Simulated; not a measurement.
# Dimethyl ether (C2H6O): single points with varied inputs

How do the results and run time of dimethyl ether (C2H6O) respond when the settings are drawn wide?

Program: an electronic-structure code, Gaussian basis. Level of theory: the settings change from run to run. These are calculated values, not measurements.

### 1 The molecule

An earlier PBE0-D4 in a triple-zeta def2 set relaxation fixed the geometry.

SMILES `COC`, 9 atoms, charge 0, spin multiplicity 1.

Atoms are counted from 1 here; the program's logs count them from 0.

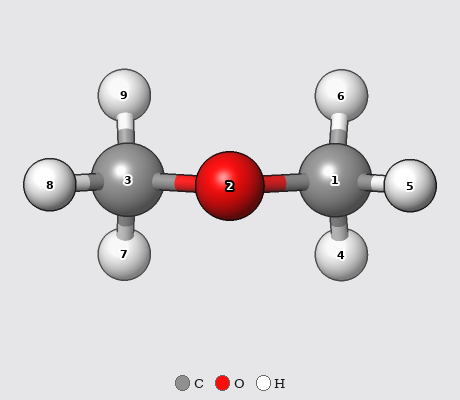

The structure; carbon grey, oxygen red, hydrogen white; atoms are numbered from 1 in the order of the file.

### 2 wB97X-V/STO-3G

Set apart from the defaults: charge +1, multiplicity 2.

in.yaml

```yaml
crystal:
  periodic: [false, false, false]
  atoms:
    - {symbol: C, position_ang: [-0.403523, 0.867413, -0.647267]}
    - {symbol: O, position_ang: [0.572869, -0.133292, -0.598229]}
    - {symbol: C, position_ang: [0.489026, -0.892698, 0.573705]}
    - {symbol: H, position_ang: [-1.418059, 0.443966, -0.619150]}
    - {symbol: H, position_ang: [-0.274174, 1.411531, -1.583209]}
    - {symbol: H, position_ang: [-0.302449, 1.572114, 0.190922]}
    - {symbol: H, position_ang: [-0.483307, -1.399454, 0.658250]}
    - {symbol: H, position_ang: [1.277194, -1.645249, 0.538458]}
    - {symbol: H, position_ang: [0.630822, -0.270630, 1.469420]}
basis:
  gaussian: {orbitals: STO-3G}
total_charge: 1
magnetization: {spin_polarized: true, initial_magnetization: 1}
hamiltonian: {xc: {name: wB97X-V}}
```

The run is started by

```bash
$ dft run in.yaml --threads 4 --pin off --events-out ev --progress --plain --max-ram 10444MiB
```

The log of the run:

```text
Functional definition: wB97X-V
  name "wB97X-V"
  cite "Mardirossian & Head-Gordon, Phys. Chem. Chem. Phys. 16, 9904 (2014) doi:10.1039/C3CP54374A"
  cite "Becke, J. Chem. Phys. 107, 8554 (1997) doi:10.1063/1.475007"
  cite "Vydrov & Van Voorhis, J. Chem. Phys. 133, 244103 (2010) doi:10.1063/1.3521275"
  parameter omega = 0.3/bohr
  parameter cx = 0.167
  parameter cx1 = 0.603
  parameter cx2 = 1.194
  parameter css0 = 0.556
  parameter css1 = -0.257
  parameter cos0 = 1.219
  parameter cos1 = -1.850
  parameter b = 6.0
  parameter c = 0.01
  exchange = spin_sum(e_x_unif_sr(omega)*poly(b97_u_x, 1 - cx, cx1, cx2)) + cx*exact_x_sr(omega) + exact_x_lr(omega)
  correlation = spin_sum(e_c_pw_same_spin*poly(b97_u_same, css0, css1))
      + integral(e_c_pw_opposite_spin*poly(b97_u_opposite, cos0, cos1)) + vv10(b, c)
294 factors; integrals over basis functions are off by at most 3.3e-5 eV
120 factors; integrals over basis functions are off by at most 1.5e-6 eV
mean field evaluation 1: about -4154.7279 eV, gradient 9.8e0 eV
mean field evaluation 2: about -4155.3401 eV, gradient 7.9e0 eV
mean field evaluation 4: about -4155.6895 eV, gradient 4.4e-1 eV
mean field evaluation 8: about -4155.6490 eV, gradient 7.6e-3 eV
mean field -4155.64896199 eV, -152.7172825533 hartree, gradient 4.3e-5 eV, S^2 0.752637; 0 other end points of the search recorded, 0 dependent functions left out
reference -4155.64896102 eV, -152.7172825175 hartree; 13, 12 occupied and 8, 9 virtual orbitals, 294 factors
Total energy: -4155.64896102 eV, -152.7172825175 hartree
```

Run time: 1.4 s. Hardware: 4 threads of Arm Neoverse V1, shared host.

⟨S²⟩ 0.753.

### 3 B3LYP/cc-pVTZ-DK

Set apart from the defaults: D4 dispersion.

Edit in.yaml of step 2 so:

```diff
@@ -13,5 +13,3 @@
 basis:
-  gaussian: {orbitals: STO-3G}
-total_charge: 1
-magnetization: {spin_polarized: true, initial_magnetization: 1}
-hamiltonian: {xc: {name: wB97X-V}}
+  gaussian: {orbitals: cc-pVTZ-DK}
+hamiltonian: {xc: {name: B3LYP}, dispersion: d4}
```

The command is unchanged.

The log of the run, cut to the lines that bear on the results:

```text
Functional definition: B3LYP
  name "B3LYP"
  cite "Stephens, Devlin, Chabalowski & Frisch, J. Phys. Chem. 98, 11623 (1994) doi:10.1021/j100096a001"
  cite "Becke, Phys. Rev. A 38, 3098 (1988) doi:10.1103/PhysRevA.38.3098"
  cite "Lee, Yang & Parr, Phys. Rev. B 37, 785 (1988) doi:10.1103/PhysRevB.37.785"
  cite "Vosko, Wilk & Nusair, Can. J. Phys. 58, 1200 (1980) doi:10.1139/p80-159"
[...]
857 factors; their error is unknown
[...]
mean field -4222.46233027 eV, -155.1726285495 hartree, gradient 2.2e-5 eV, S^2 0.000000; 0 other end points of the search recorded, 0 dependent functions left out
reference -4222.46256192 eV, -155.1726370628 hartree; 13, 13 occupied and 161, 161 virtual orbitals, 857 factors
Total energy: -4222.62213447 eV, -155.1785012456 hartree
Relativity: scalar
```

It took 1.1 s on 4 threads of Arm Neoverse V1, shared host.

### 4 wB97X-V/def2-TZVPD

Options: charge +1, multiplicity 2, atoms shaken by 0.03 Å, finite nuclei, high accuracy.

in.yaml

```yaml
crystal:
  periodic: [false, false, false]
  atoms:
    - {symbol: C, position_ang: [-0.411748, 0.856644, -0.650219]}
    - {symbol: O, position_ang: [0.589514, -0.199833, -0.612363]}
    - {symbol: C, position_ang: [0.539436, -0.928664, 0.590261]}
    - {symbol: H, position_ang: [-1.427419, 0.478909, -0.584504]}
    - {symbol: H, position_ang: [-0.300466, 1.418211, -1.638203]}
    - {symbol: H, position_ang: [-0.309392, 1.581447, 0.238330]}
    - {symbol: H, position_ang: [-0.440439, -1.456020, 0.613975]}
    - {symbol: H, position_ang: [1.265742, -1.626603, 0.550400]}
    - {symbol: H, position_ang: [0.629095, -0.242240, 1.426934]}
basis:
  gaussian: {orbitals: def2-TZVPD, nuclear_model: gaussian}
total_charge: 1
magnetization: {spin_polarized: true, initial_magnetization: 1}
hamiltonian: {xc: {name: wB97X-V}}
accuracy: high
```

The command is unchanged.

The log of the run, cut to the lines that bear on the results:

```text
Functional definition: wB97X-V
  name "wB97X-V"
  cite "Mardirossian & Head-Gordon, Phys. Chem. Chem. Phys. 16, 9904 (2014) doi:10.1039/C3CP54374A"
  cite "Becke, J. Chem. Phys. 107, 8554 (1997) doi:10.1063/1.475007"
  cite "Vydrov & Van Voorhis, J. Chem. Phys. 133, 244103 (2010) doi:10.1063/1.3521275"
[...]
      + integral(e_c_pw_opposite_spin*poly(b97_u_opposite, cos0, cos1)) + vv10(b, c)
2861 factors; integrals over basis functions are off by at most 3.5e-9 eV
456 factors; integrals over basis functions are off by at most 2.1e-9 eV
[...]
mean field -4208.48600132 eV, -154.6590079344 hartree, gradient 3.3e-8 eV, S^2 0.754773; 0 other end points of the search recorded, 0 dependent functions left out
reference -4208.48600114 eV, -154.6590079275 hartree; 13, 12 occupied and 155, 156 virtual orbitals, 2861 factors
Total energy: -4208.48600114 eV, -154.6590079275 hartree
```

Wall time 31 s (4 threads of Arm Neoverse V1, shared host); peak memory 1.2 GiB.

⟨S²⟩ 0.755.

### 5 wB97/aug-cc-pVDZ

in.yaml

```yaml
crystal:
  periodic: [false, false, false]
  atoms:
    - {symbol: C, position_ang: [-0.403523, 0.867413, -0.647267]}
    - {symbol: O, position_ang: [0.572869, -0.133292, -0.598229]}
    - {symbol: C, position_ang: [0.489026, -0.892698, 0.573705]}
    - {symbol: H, position_ang: [-1.418059, 0.443966, -0.619150]}
    - {symbol: H, position_ang: [-0.274174, 1.411531, -1.583209]}
    - {symbol: H, position_ang: [-0.302449, 1.572114, 0.190922]}
    - {symbol: H, position_ang: [-0.483307, -1.399454, 0.658250]}
    - {symbol: H, position_ang: [1.277194, -1.645249, 0.538458]}
    - {symbol: H, position_ang: [0.630822, -0.270630, 1.469420]}
basis:
  gaussian: {orbitals: aug-cc-pVDZ}
hamiltonian: {xc: {name: wB97}}
```

The command is unchanged.

The log of the run, cut to the lines that bear on the results:

```text
Functional definition: wB97
  name "wB97"
  cite "Chai & Head-Gordon, J. Chem. Phys. 128, 084106 (2008) doi:10.1063/1.2834918"
  cite "Becke, J. Chem. Phys. 107, 8554 (1997) doi:10.1063/1.475007"
[...]
  # The coefficients of nought are those of the uniform gas.
[...]
      + integral(e_c_pw_opposite_spin*poly(b97_u_opposite, 1, cos1, cos2, cos3, cos4))
1031 factors; their error is unknown
619 factors; integrals over basis functions are off by at most 6.8e-6 eV
[...]
mean field -4218.05912645 eV, -155.0108137938 hartree, gradient 2.1e-5 eV, S^2 0.000000; 0 other end points of the search recorded, 0 dependent functions left out
reference -4218.05911015 eV, -155.0108131947 hartree; 13, 13 occupied and 110, 110 virtual orbitals, 1031 factors
Total energy: -4218.05911015 eV, -155.0108131947 hartree
```

Wall time 2 s (4 threads of Arm Neoverse V1, shared host).

### 6 SPW92/6-31G*

Edit in.yaml of step 5 so:

```diff
@@ -13,3 +13,4 @@
 basis:
-  gaussian: {orbitals: aug-cc-pVDZ}
-hamiltonian: {xc: {name: wB97}}
+  gaussian: {orbitals: "6-31G*"}
+hamiltonian: {xc: {name: SPW92}}
+output: {forces: true}
```

The command is unchanged.

The log of the run, cut to the lines that bear on the results:

```text
Functional definition: SPW92
  name "SPW92"
  cite "Dirac, Proc. Camb. Phil. Soc. 26, 376 (1930) doi:10.1017/S0305004100016108"
  cite "Slater, Phys. Rev. 81, 385 (1951) doi:10.1103/PhysRev.81.385"
  cite "Perdew & Wang, Phys. Rev. B 45, 13244 (1992) doi:10.1103/PhysRevB.45.13244"
[...]
741 factors; their error is unknown
[...]
mean field -4182.51870233 eV, -153.7047272977 hartree, gradient 4.6e-5 eV, S^2 0.000000; 0 other end points of the search recorded, 0 dependent functions left out
[...]
reference -4182.51872028 eV, -153.7047279574 hartree; 13, 13 occupied and 44, 44 virtual orbitals, 741 factors
Total energy: -4182.51872028 eV, -153.7047279574 hartree
Atom 0 at    -0.403523     0.867413    -0.647267 Å, force     0.492847    -0.579133     0.127155 eV/Å
Atom 1 at     0.572869    -0.133292    -0.598229 Å, force     0.027882    -0.006161    -0.029271 eV/Å
Atom 2 at     0.489026    -0.892698     0.573705 Å, force    -0.042099     0.476358    -0.604783 eV/Å
Atom 3 at    -1.418059     0.443966    -0.619150 Å, force    -0.477547    -0.159087     0.031967 eV/Å
Atom 4 at    -0.274174     1.411531    -1.583209 Å, force     0.065209     0.216478    -0.391067 eV/Å
Atom 5 at    -0.302449     1.572114     0.190922 Å, force     0.004816     0.328822     0.382424 eV/Å
Atom 6 at    -0.483307    -1.399454     0.658250 Å, force    -0.441883    -0.229433     0.080463 eV/Å
Atom 7 at     1.277194    -1.645249     0.538458 Å, force     0.330637    -0.306466    -0.028055 eV/Å
Atom 8 at     0.630822    -0.270630     1.469420 Å, force     0.040138     0.258621     0.431167 eV/Å
Dipole moment:    -0.167774     0.038194     0.177704 e Å
```

Wall time 0.3 s (4 threads of Arm Neoverse V1, shared host).

Largest force 0.771 eV/Å, dipole 1.19 D.

### 7 r2SCAN0/def2-TZVPD

Options: a grid of angular degree 47, finite nuclei, D3(BJ) dispersion.

Edit in.yaml of step 6 so:

```diff
@@ -13,4 +13,3 @@
 basis:
-  gaussian: {orbitals: "6-31G*"}
-hamiltonian: {xc: {name: SPW92}}
-output: {forces: true}
+  gaussian: {orbitals: def2-TZVPD, final_grid: {core_spheres: 20, valence_spheres: 16, degree: 47}, nuclear_model: gaussian}
+hamiltonian: {xc: {name: r2SCAN0}, dispersion: d3bj}
```

The command is unchanged.

The log of the run, cut to the lines that bear on the results:

```text
Warning: the engine holds no damping parameters fitted to this dispersion correction and functional, so the run takes those fitted to r2scan0 beside the three-body term, which d3bj leaves out (hamiltonian.dispersion, under Limitations)
Functional definition: r2SCAN0
  name "r2SCAN0"
  cite "Bursch, Neugebauer, Ehlert & Grimme, J. Chem. Phys. 156, 134105 (2022) doi:10.1063/5.0086040"
  cite "Furness, Kaplan, Ning, Perdew & Sun, J. Phys. Chem. Lett. 11, 8208 (2020) doi:10.1021/acs.jpclett.0c02405"
  cite "Furness, Kaplan, Ning, Perdew & Sun, J. Phys. Chem. Lett. 11, 9248 (2020) doi:10.1021/acs.jpclett.0c03077"
  parent r2scan
[...]
838 factors; their error is unknown
[...]
mean field -4217.12630072 eV, -154.9765330804 hartree, gradient 2.0e-5 eV, S^2 0.000000; 0 other end points of the search recorded, 0 dependent functions left out
reference -4217.12631092 eV, -154.9765334553 hartree; 13, 13 occupied and 155, 155 virtual orbitals, 838 factors
Total energy: -4217.15882188 eV, -154.9777282112 hartree
```

It took 2.1 s on 4 threads of Arm Neoverse V1, shared host.

### 8 RPBE/cc-pVDZ

Set apart from the defaults: atoms shaken by 0.08 Å, high accuracy.

in.yaml

```yaml
crystal:
  periodic: [false, false, false]
  atoms:
    - {symbol: C, position_ang: [-0.355347, 0.853132, -0.696780]}
    - {symbol: O, position_ang: [0.668267, -0.000306, -0.656874]}
    - {symbol: C, position_ang: [0.441954, -1.130064, 0.655548]}
    - {symbol: H, position_ang: [-1.457666, 0.496203, -0.541516]}
    - {symbol: H, position_ang: [-0.295467, 1.297876, -1.647377]}
    - {symbol: H, position_ang: [-0.301914, 1.563210, 0.308250]}
    - {symbol: H, position_ang: [-0.305110, -1.302038, 0.465391]}
    - {symbol: H, position_ang: [1.386454, -1.652496, 0.444943]}
    - {symbol: H, position_ang: [0.625373, -0.290642, 1.518687]}
basis:
  gaussian: {orbitals: cc-pVDZ}
hamiltonian: {xc: {name: RPBE}}
accuracy: high
```

Same command.

The log of the run:

```text
Functional definition: RPBE
  name "RPBE"
  cite "Hammer, Hansen & Nørskov, Phys. Rev. B 59, 7413 (1999) doi:10.1103/PhysRevB.59.7413"
  cite "Perdew, Burke & Ernzerhof, Phys. Rev. Lett. 77, 3865 (1996) doi:10.1103/PhysRevLett.77.3865"
  parameter kappa = 0.804
  parameter beta = 0.06672455060314922
  exchange = rpbe_x(kappa = kappa, mu = beta*pi^2/3)
  correlation = pbe_c(beta = beta)
1740 factors; integrals over basis functions are off by at most 3.1e-9 eV
mean field evaluation 1: about -4207.0805 eV, gradient 5.0e1 eV
mean field evaluation 2: about -4200.8147 eV, gradient 6.8e1 eV
mean field evaluation 4: about -4213.3452 eV, gradient 8.2e0 eV
mean field evaluation 8: about -4213.4781 eV, gradient 5.0e-1 eV
mean field evaluation 16: about -4213.4788 eV, gradient 8.2e-6 eV
mean field -4213.47875146 eV, -154.8424881178 hartree, gradient 2.0e-8 eV, S^2 0.000000; 0 other end points of the search recorded, 0 dependent functions left out
reference -4213.47875444 eV, -154.8424882270 hartree; 13, 13 occupied and 59, 59 virtual orbitals, 1740 factors
Total energy: -4213.47875444 eV, -154.8424882270 hartree
```

Wall time 1.2 s (4 threads of Arm Neoverse V1, shared host).

### 9 SPW92/6-31G*

Set apart from the defaults: atoms shaken by 0.15 Å.

in.yaml

```yaml
crystal:
  periodic: [false, false, false]
  atoms:
    - {symbol: C, position_ang: [-0.380928, 0.903585, -0.523814]}
    - {symbol: O, position_ang: [0.614318, -0.013968, -0.522807]}
    - {symbol: C, position_ang: [0.679261, -1.007930, 0.620385]}
    - {symbol: H, position_ang: [-1.474135, 0.369728, -0.453430]}
    - {symbol: H, position_ang: [-0.099124, 1.303577, -1.440248]}
    - {symbol: H, position_ang: [-0.293418, 1.428316, 0.043743]}
    - {symbol: H, position_ang: [-0.474186, -1.324452, 0.509385]}
    - {symbol: H, position_ang: [1.576376, -1.532523, 0.564934]}
    - {symbol: H, position_ang: [0.371925, 0.009195, 1.392342]}
basis:
  gaussian: {orbitals: "6-31G*"}
hamiltonian: {xc: {name: SPW92}}
```

Launched as before.

The log of the run:

```text
Functional definition: SPW92
  name "SPW92"
  cite "Dirac, Proc. Camb. Phil. Soc. 26, 376 (1930) doi:10.1017/S0305004100016108"
  cite "Slater, Phys. Rev. 81, 385 (1951) doi:10.1103/PhysRev.81.385"
  cite "Perdew & Wang, Phys. Rev. B 45, 13244 (1992) doi:10.1103/PhysRevB.45.13244"
  exchange = slater_x
  correlation = pw_c
741 factors; their error is unknown
mean field evaluation 1: about -4168.8710 eV, gradient 5.7e1 eV
mean field evaluation 2: about -4156.9731 eV, gradient 9.1e1 eV
mean field evaluation 4: about -4176.5279 eV, gradient 5.5e0 eV
mean field evaluation 8: about -4176.5428 eV, gradient 2.5e-1 eV
mean field -4176.54291597 eV, -153.4851211993 hartree, gradient 6.4e-5 eV, S^2 0.000000; 0 other end points of the search recorded, 0 dependent functions left out
reference -4176.54293452 eV, -153.4851218810 hartree; 13, 13 occupied and 44, 44 virtual orbitals, 741 factors
Total energy: -4176.54293452 eV, -153.4851218810 hartree
```

It took 0.25 s on 4 threads of Arm Neoverse V1, shared host.

### 10 B3LYP/def2-TZVPP

This run has atoms shaken by 0.03 Å.

in.yaml

```yaml
crystal:
  periodic: [false, false, false]
  atoms:
    - {symbol: C, position_ang: [-0.429429, 0.872212, -0.632729]}
    - {symbol: O, position_ang: [0.618523, -0.152970, -0.636051]}
    - {symbol: C, position_ang: [0.530512, -0.911251, 0.556065]}
    - {symbol: H, position_ang: [-1.385452, 0.417924, -0.618948]}
    - {symbol: H, position_ang: [-0.250712, 1.421749, -1.576545]}
    - {symbol: H, position_ang: [-0.332277, 1.670270, 0.201931]}
    - {symbol: H, position_ang: [-0.487673, -1.375521, 0.640204]}
    - {symbol: H, position_ang: [1.261622, -1.603091, 0.544151]}
    - {symbol: H, position_ang: [0.632151, -0.236409, 1.505836]}
basis:
  gaussian: {orbitals: def2-TZVPP}
hamiltonian: {xc: {name: B3LYP}}
output: {forces: true}
```

Launched as before.

The log of the run, cut to the lines that bear on the results:

```text
Functional definition: B3LYP
  name "B3LYP"
  cite "Stephens, Devlin, Chabalowski & Frisch, J. Phys. Chem. 98, 11623 (1994) doi:10.1021/j100096a001"
  cite "Becke, Phys. Rev. A 38, 3098 (1988) doi:10.1103/PhysRevA.38.3098"
  cite "Lee, Yang & Parr, Phys. Rev. B 37, 785 (1988) doi:10.1103/PhysRevB.37.785"
  cite "Vosko, Wilk & Nusair, Can. J. Phys. 58, 1200 (1980) doi:10.1139/p80-159"
[...]
865 factors; their error is unknown
[...]
mean field -4219.98791035 eV, -155.0816952947 hartree, gradient 4.3e-5 eV, S^2 0.000000; 0 other end points of the search recorded, 0 dependent functions left out
[...]
reference -4219.98815213 eV, -155.0817041801 hartree; 13, 13 occupied and 164, 164 virtual orbitals, 865 factors
Total energy: -4219.98815213 eV, -155.0817041801 hartree
Atom 0 at    -0.429429     0.872212    -0.632729 Å, force     2.560035     1.258431    -0.289376 eV/Å
Atom 1 at     0.618523    -0.152970    -0.636051 Å, force    -1.169087     1.140876     0.856348 eV/Å
Atom 2 at     0.530512    -0.911251     0.556065 Å, force    -3.091495     3.190477     1.340957 eV/Å
Atom 3 at    -1.385452     0.417924    -0.618948 Å, force    -1.078778    -0.410458     0.084162 eV/Å
Atom 4 at    -0.250712     1.421749    -1.576545 Å, force    -0.408990    -0.303461     0.403126 eV/Å
Atom 5 at    -0.332277     1.670270     0.201931 Å, force     0.006040    -1.519661    -0.900001 eV/Å
Atom 6 at    -0.487673    -1.375521     0.640204 Å, force     0.754936     0.054553    -0.037546 eV/Å
Atom 7 at     1.261622    -1.603091     0.544151 Å, force     2.400595    -2.400950     0.007553 eV/Å
Atom 8 at     0.632151    -0.236409     1.505836 Å, force     0.026745    -1.009806    -1.465221 eV/Å
Dipole moment:    -0.201770     0.048496     0.177178 e Å
```

Run time: 1.3 s. Hardware: 4 threads of Arm Neoverse V1, shared host.

Largest force 4.641 eV/Å, dipole 1.31 D.

### 11 The runs in one table

| level | charge | multiplicity | geometry | functions | energy (eV) | time |
| --- | --- | --- | --- | --- | --- | --- |
| wB97X-V/STO-3G | 1 | 2 | relaxed | 21 | -4155.649 | 1.4 s |
| B3LYP/cc-pVTZ-DK | 0 | 1 | relaxed | 174 | -4222.622 | 1.1 s |
| wB97X-V/def2-TZVPD | 1 | 2 | shaken | 168 | -4208.486 | 31 s |
| wB97/aug-cc-pVDZ | 0 | 1 | relaxed | 123 | -4218.059 | 2 s |
| SPW92/6-31G* | 0 | 1 | relaxed | 57 | -4182.519 | 0.3 s |
| r2SCAN0/def2-TZVPD | 0 | 1 | relaxed | 168 | -4217.159 | 2.1 s |
| RPBE/cc-pVDZ | 0 | 1 | shaken | 72 | -4213.479 | 1.2 s |
| SPW92/6-31G* | 0 | 1 | shaken | 57 | -4176.543 | 0.25 s |
| B3LYP/def2-TZVPP | 0 | 1 | shaken | 177 | -4219.988 | 1.3 s |

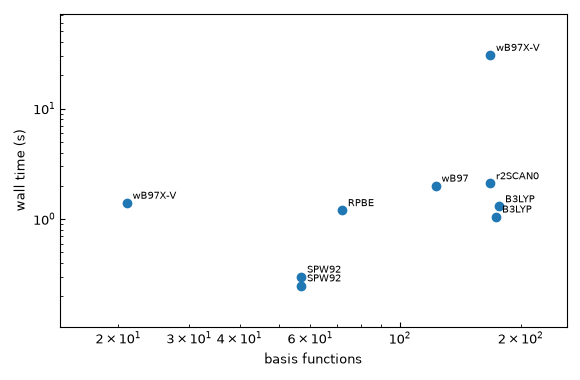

Wall time against the number of basis functions (shared host).

### 12 Summary of results

```
                                         quantity                     value
                                             runs                         9
                                         quickest      SPW92/6-31G*, 0.25 s
                                          slowest  wB97X-V/def2-TZVPD, 31 s
spread of total energies, same state and geometry                   40.1 eV
```

In words: wB97X-V/def2-TZVPD took 122 times as long as SPW92/6-31G*. The jobs differ in tasks and options as well as level. Total energies at one charge and spin differ by 40 eV between levels, so only differences within one level mean anything. At the PBE0-D4/def2-TZVP geometry and in the same state, runs without warnings or point charges leave forces up to 0.77 eV/Å (SPW92/6-31G*), against 4.6 eV/Å where the atoms were moved.
